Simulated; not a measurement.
# From PBE to G0W0: Mg2Si (Fm-3m)

How far does one-shot GW move the PBE gap of Mg2Si (Fm-3m)?

Calculated with an electronic-structure code; PBE, then G0W0 on it, plane waves, PAW.

**1. Starting point**

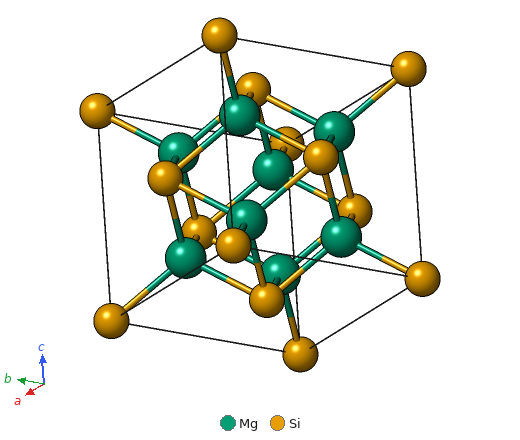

Start, viewed from a free direction; magnesium teal, silicon orange. This picture shows the conventional cell, with its axes. Some periodic images of atoms are drawn too.

Structure file:

```cif
data_structure
_symmetry_space_group_name_H-M 'P 1'
_symmetry_Int_Tables_number 1
_cell_length_a 4.4901
_cell_length_b 4.4901
_cell_length_c 4.4901
_cell_angle_alpha 60.000
_cell_angle_beta 60.000
_cell_angle_gamma 60.000
_cell_volume 64.01
loop_
_atom_site_label
_atom_site_type_symbol
_atom_site_fract_x
_atom_site_fract_y
_atom_site_fract_z
_atom_site_occupancy
Mg1 Mg 0.25000 0.25000 0.25000 1
Mg2 Mg 0.75000 0.75000 0.75000 1
Si3 Si 0.00000 0.00000 0.00000 1
```

The cell and positions come from the Crystallography Open Database and are kept as given unless a step says otherwise.

**2. The PBE band structure**

Levels along a band path and on the mesh show where this functional puts the band edges.

This step: DFT, PBE, plane waves, PAW; PAW set soft_1.

Input file input.yaml:

```yaml
crystal:
  lattice:
    - [0.0, 3.175, 3.175]
    - [3.175, 0.0, 3.175]
    - [3.175, 3.175, 0.0]
  atoms:
    - { symbol: Mg, position: [0.25, 0.25, 0.25] }
    - { symbol: Mg, position: [0.75, 0.75, 0.75] }
    - { symbol: Si, position: [0.0, 0.0, 0.0] }
kpoints:
  mp_grid: { grid: [6, 6, 6] }
  band_path:
    path:
      - [[0.0, 0.0, 0.0], [0.5, 0.0, 0.5], [0.625, 0.25, 0.625]]
      - [[0.375, 0.375, 0.75], [0.0, 0.0, 0.0], [0.5, 0.5, 0.5], [0.5, 0.25, 0.75], [0.5, 0.0, 0.5]]
    npoints: 10
hamiltonian:
  xc: pbe
  pseudopotentials: { kind: paw, paw: { folder: soft_1 } }
scf:
  occupations: { method: fermi_dirac, width: 0.02 }
  n_extra_bands: 5
output:
  eigenvalues: true
  write_density: true
  write_potential: true
  elf: true
  volumetric_format: npy
```

Run with:

```sh
> dft run input.yaml --threads 3 --pin off --max-ram 92160MiB --backend cuda --events-out ev --progress --plain --runs-dir out --devices 1 --max-vram 13GiB
```

Numbers of over 12 decimals in the logs are rounded to 6 here.

The program printed:

```text
scf.n_extra_bands = 5 over 12 filled bands (N_el = 24.0): the run solves 17 bands
GPUs: using 1 of 1 available (devices: 1).
Engine: dft, x86_64-unknown-linux-gnu
Pseudopotentials: kind: paw
Pseudopotential: Mg, paw, valence charge 10, recommended cutoff 420 eV (normal), soft_1/Mg.paw
Pseudopotential: Si, paw, valence charge 4, recommended cutoff 420 eV (normal), soft_1/Si.paw
Functional definition: PBE
  parameter kappa = 0.804
  parameter beta = 0.066725
  exchange = pbe_x(kappa = kappa, mu = beta*pi^2/3)
  correlation = pbe_c(beta = beta)
device memory: the entry about to start is reckoned to put 0.8 GiB on a device that reports 48.9 GiB free (of which the cap on the GPU budget leaves the run 13.0 GiB)
GPU FFT provider: cuFFT
GPU libraries: cuBLAS 13.8.2, cuFFT 12.4.0, cuSOLVER 12.3.4
Crystal: 3 atoms, lattice volume = 64.012 Å³
Basis set: ecut = 420 eV, 1243 PW (Γ)
Bands: 17, of which v1, the nominal top of the filled ones, is band 12 counted from 1 (11 counted from 0)
Symmetry: 48 space group operations
Space group: Fm-3m (ITA 225), of the structure as read, at distance tolerance 4.0e-5 Å
k-points: 16 of 216
Non-local potential: Mg, projectors of the file, l = 0: 3, l = 1: 2, l = 2: 1
Non-local potential: Si, projectors of the file, l = 0: 2, l = 1: 2, l = 2: 1
PAW form: soft (Blöchl's): semilocal exchange-correlation on the pseudo side does not see the compensation charge
PAW one-centre angular grid: Mg, 110 points (default); XC on 64 Gauss nodes
PAW one-centre angular grid: Si, 110 points (default); XC on 64 Gauss nodes
Initial density: superposition of atomic densities (chi_scale 0.1, normalization cell, long waves kept (reshape's long-wave potential 0.00 eV rms))
Initial wavefunctions: pseudopotential atomic-orbital guess
GPU buffer pool allocated for 32768 grid points (all kernels)
GPU transforms: local potential and band sums: pruned to the plane-wave sphere, on 30×30×30
Functional: x = pbe(κ = 0.804, μ = 0.219515), c = pbe(β = 0.066725)
SCF iter   1: F=—  HF=-4484.157019 eV  |F-HF|=—  |Δ(HF+E_count)|=         —  Δρ=2.91e-2  dr2=1.16e0  ethr=3.10e-3  ⟨swp⟩=6.1  Hψ=1450  notcnv=0
preconditioner: auto → none  [insulator: Δε(μ)=0.754 eV  Ē_g=7.851 eV  σ=0.020 eV  W_gap=1.00  n_scr=14 (ndim 8)  ℏωp=13.1 eV  f_vac=0.000  D(μ)=0.00/eV (n_scr^D=0)  ε∞_Penn≈3.8]
SCF iter   2: F=—  HF=-4483.865112 eV  |F-HF|=—  |Δ(HF+E_count)|=   2.92e-1  Δρ=1.07e-2  dr2=6.38e-2  ethr=3.10e-3  ⟨swp⟩=3.0  Hψ=582  notcnv=0
SCF iter   3: F=—  HF=-4483.869285 eV  |F-HF|=—  |Δ(HF+E_count)|=   4.17e-3  Δρ=4.87e-3  dr2=1.41e-2  ethr=2.66e-4  ⟨swp⟩=2.0  Hψ=351  notcnv=0
SCF iter   4: F=—  HF=-4483.871997 eV  |F-HF|=—  |Δ(HF+E_count)|=   2.71e-3  Δρ=2.00e-4  dr2=1.35e-5  ethr=5.86e-5  ⟨swp⟩=2.0  Hψ=400  notcnv=0
SCF iter   5: F=—  HF=-4483.872006 eV  |F-HF|=—  |Δ(HF+E_count)|=   9.12e-6  Δρ=6.20e-5  dr2=1.08e-6  ethr=5.63e-8  ⟨swp⟩=2.8  Hψ=459  notcnv=0
SCF iter   6: F=-4483.872008 eV  HF=-4483.872008 eV  |F-HF|=7.82e-11  |Δ(HF+E_count)|=   1.51e-6  Δρ=3.68e-6  dr2=9.00e-9  ethr=4.17e-10  ⟨swp⟩=4.5  Hψ=925  notcnv=0
SCF 1 converged in 6 iterations: F = -4483.872008 eV  dr2 = 9.00e-9
  greatest PAW one-centre occupation: 1.000 electrons in one spin orbital (limit 2), on the Mg atom at site 1 (counted from 0), in its partial waves of l = 0
device memory: the entry about to start is reckoned to put 1.1 GiB on a device that reports 44.0 GiB free (of which the cap on the GPU budget leaves the run 13.0 GiB)
NSCF: frozen V_eff on 62 k-points, pencils in batches of 32, up to order 76
SCF converged after 6 iterations
Free energy (F): -4483.872008 eV
Harris-Foulkes:  -4483.872008 eV  (|F-HF|=7.82e-11)
Internal energy: -4483.871967 eV  (E = F + TS)
E sigma→0 (E₀):  -4483.871987 eV
Entropy (-TS):   -0.000041 eV (-0.014 meV/atom)
Fermi energy:    5.963953 eV
--- Per-component energies (eV) ---
  E_band       = -704.634376
  E_kinetic    = 179.618430
  E_local      = -3583.796208  (includes V_loc(G=0)·N_el)
  E_nonlocal   = 413.085652
  E_hartree    = 1245.589232
  E_xc         = -108.989047
  E_vxc        = -115.547482  (∫ρ·V_xc dr)
  E_paw        = -1113.917380  (= ΣΔE_a)
  E_vpaw       = -89.172257  (= ΣTr[D̂ρ^β])
  E_aug_tail   = -0.000257  (compensation charges beyond the density's cutoff)
  E_ewald      = -1515.462388
  E_smearing   = -0.000041  (= −TS)
  E_closure    = 0.000000  (closes the sum)
  Σ components = -4483.872008   (vs F -4483.872008, Δ=0.00e0)
--- Band table (eV; the first three rows and the last of 16) ---
  k-point 0: bands = [... 8 lower, -3.2502, 5.8619, 5.8619, 5.8619, 7.7399, 8.4323, 8.4323, 8.4323, ... 1 higher]
  k-point 1: bands = [... 8 lower, -3.0021, 4.1608, 5.6158, 5.6158, 7.7901, 8.8351, 8.8351, 9.6811, ... 1 higher]
  k-point 2: bands = [... 8 lower, -2.3408, 2.1166, 5.2850, 5.2850, 7.3073, 8.6802, 8.6802, 11.0708, ... 1 higher]
  k-point 15: bands = [... 8 lower, -1.2236, 1.8084, 2.8741, 3.3472, 7.6013, 7.9928, 10.9007, 11.0266, ... 1 higher]
```

Wall time 2.7 s (1 × NVIDIA H100 80GB HBM3 (shared by 6 runs) with 3 threads of AMD EPYC 7R13 (Zen 3), shared host); peak memory 0.88 GiB.

The column dr2 measures how far the density is from self-consistency, as an energy; F and HF (Harris–Foulkes) agree once it is small.

Numbers from this step:

```yaml
filled_bands: 12
gap: 0.2040 eV
valence_top_at: Γ
conduction_bottom_at: X
least_direct_gap: 1.878 eV
```

Over mesh and path the gap is 0.204 eV, from k = Γ to k = (0.500, 0.000, 0.500). The least direct gap found is 1.878 eV, at k = Γ.

The electronic bands at the labelled points (eV, zero at the top of the highest nominally filled band):

```csv
point,band 9,band 10,band 11,band 12,band 13,band 14,band 15,band 16
Γ,-9.11,0.00,0.00,0.00,1.88,2.57,2.57,2.57
X,-7.12,-4.43,-1.94,-1.94,0.20,0.41,7.93,7.93
U,-7.14,-4.01,-3.43,-1.62,0.70,2.98,5.85,6.08
jump to K,-7.14,-4.01,-3.43,-1.62,0.70,2.98,5.85,6.08
Γ,-9.11,0.00,0.00,0.00,1.88,2.57,2.57,2.57
L,-7.68,-4.75,-0.70,-0.70,1.26,2.56,2.56,5.00
W,-7.07,-3.60,-3.60,-2.65,2.67,3.57,3.57,3.90
X,-7.12,-4.43,-1.94,-1.94,0.20,0.41,7.93,7.93
```

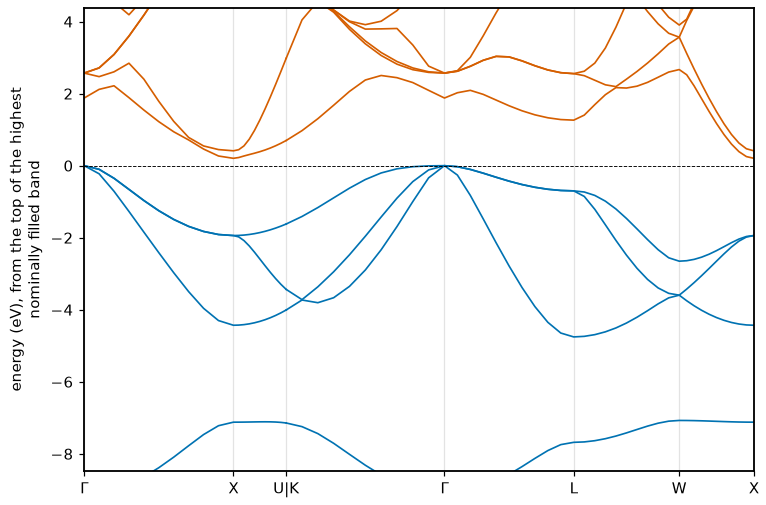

Electronic bands along the path; lines of filled and empty bands in two colours.

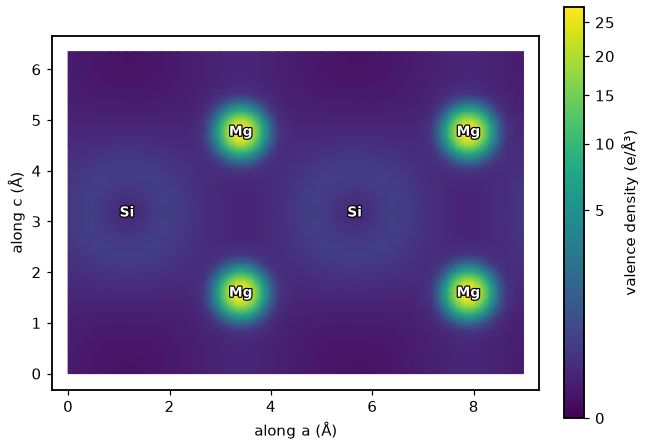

Valence density in the ac plane of a cell with a along [110], b along [-110] and c along [001] of the cube at fractional y = 0.000, with atoms of Mg and Si within 0.2 Å of it. It is the smooth field of the valence electrons, not physical close to the nuclei. The map starts off the cell's origin, so that atoms lie inside it. The colour scale is stretched toward low values.

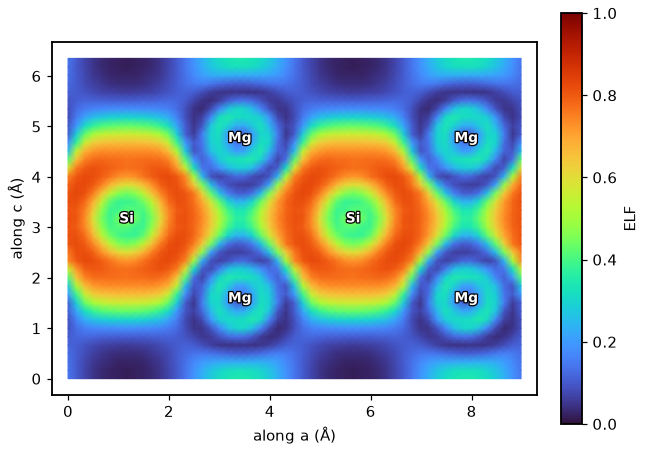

ELF in the ac plane of a cell with a along [110], b along [-110] and c along [001] of the cube at fractional y = 0.000, with atoms of Mg and Si within 0.2 Å of it. It is the smooth field of the valence electrons, not physical close to the nuclei. The map starts off the cell's origin, so that atoms lie inside it.

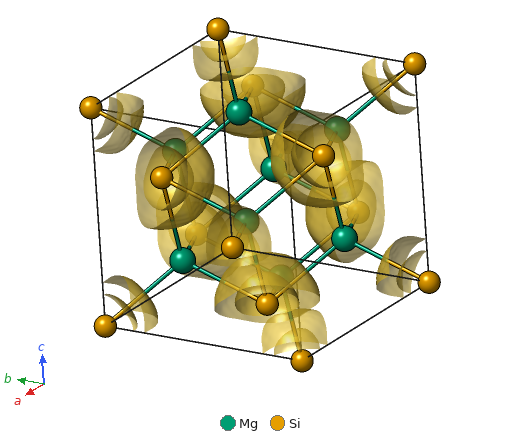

Surface of ELF = 0.75.

[end of part 1 of 2]

[Paths, hosts, dates, memory and timing lines, banners, echoed tables and standing remarks are left out of the program output.]

[Logs are printed without paths, hosts, clocks, repeated set-up lines and the standing remarks that a program may print on its own settings, such as how far it seeks lower states.]

[Runs of the session that timed out or met a known fault of the program may be left out.]

[Cells called generated may have been cut or substituted from an entry of the Crystallography Open Database or the Materials Project.]

[Hosts, paths, dates, database ids (printed as entryN), source tags and the programs' standing remarks are cut or masked in the printed files.]

[Where an RPA ε∞ is given, it is that of the G0W0 mesh and is not shown converged in it. Names of k-points follow the symmetry that the program found, which can be lower than the space group named. Band edges on a path are those of the sampled points; other points can move an edge, and change direct to indirect where valleys lie close.]

[Hybrid gaps are those of their k-mesh and are not shown converged in it.]
